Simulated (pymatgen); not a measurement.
# X-ray and neutron powder patterns of CsH

CsH, cubic, space group Pm3̄m (No. 221); a = 3.818 Å (computed by DFT). The two patterns below are simulations from the same structure, for Cu Kα radiation (1.5418 Å) and neutrons of 1.494 Å (without magnetic scattering). The axis Q = 4π sin θ/λ doesn’t depend on the wavelength, so lines of the same planes stand at the same place.

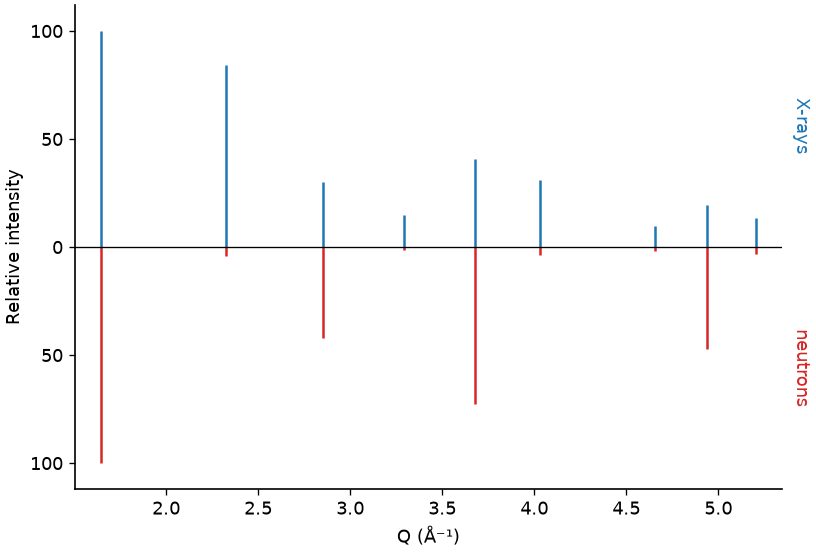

(100), at d = 3.818 Å, is the strongest line with both in the range shown. (210) goes from 41 % with X-rays to 73 % with neutrons. (110) goes from 84 % with X-rays to 4 % with neutrons. X-rays scatter from electrons, so Cs with 55 of them outweighs H with 1, and the atoms' scattering falls off towards high Q. Neutrons scatter from nuclei, without such a fall-off, and with scattering lengths that have nothing to do with the number of electrons: 5.4 fm for Cs and −3.7 fm for H. The negative sign of H means a phase opposite to that of the other nuclei. The X-ray pattern was computed with the atoms at rest, the neutron pattern with B factors of 0.7 to 2.2 Å². Both patterns are scaled to their strongest line in the range shown; lines under about 2 % are missing. The run says nothing on whether this crystal structure is the stable one.

Wall times of the underlying runs (pymatgen, CsH), all on 1 thread of Arm Neoverse V2, shared host:

| run | wall time |
| --- | --- |
| X-ray powder pattern | 1.4 s |
| neutron powder pattern | 1.4 s |
